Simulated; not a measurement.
# BP: the best doping with electrons

BP, cubic, space group F4̄3m (No. 216), a = 4.538 Å, at 300 K. The bands were computed in the unnamed code with PBE on 20 × 20 × 20 k-points. The curves assume rigid bands and one relaxation time τ for all carriers. The cell is the measured one.

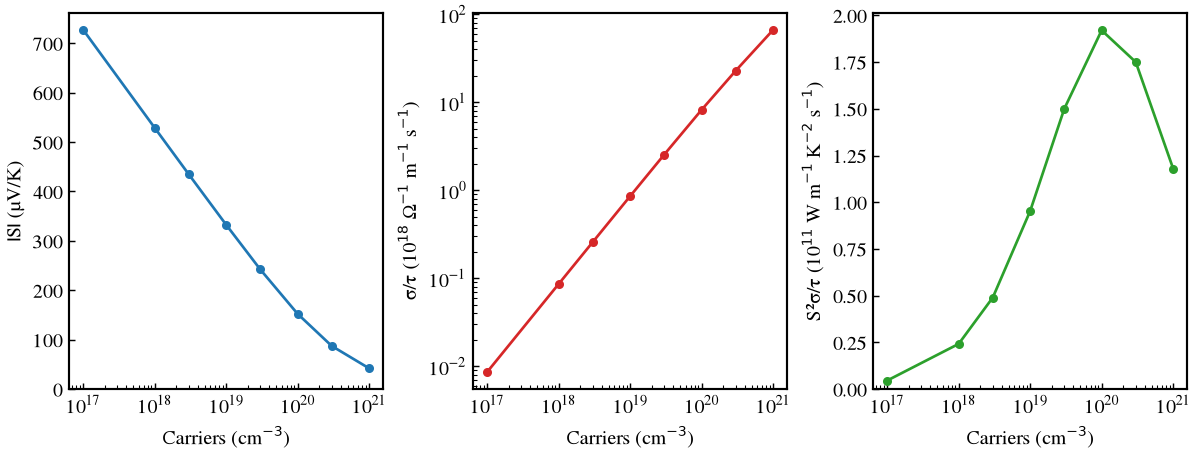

More electrons conduct better but lower |S|; S²σ weighs the two. Of the dopings shown, 10²⁰ cm⁻³ gives the largest S²σ/τ, 1.92 × 10¹¹ W m⁻¹ K⁻² s⁻¹, with |S| = 152 µV/K. To turn this into a power factor one needs τ, which these bands don't give: with τ = 10 fs it would be 19 µW cm⁻¹ K⁻². Whether the crystal can be doped that far is another question.

Measured cost of this study's runs, whether or not they are used above (unnamed code, PBE, BP, 2 atoms, k-mesh 10×10×10, cutoff 420 eV), all on 4 threads of Arm Neoverse V2, shared host:

| run | dense mesh | runs | wall time |
| --- | --- | --- | --- |
| SCF | – | 1 | 0.48 s |
| SCF, dense-mesh levels and bands, from a saved state | 20×20×20 | 1 | 1.7 s |
| SCF and states at listed k-points, from a saved state | – | 3 | 0.59 to 0.94 s each |
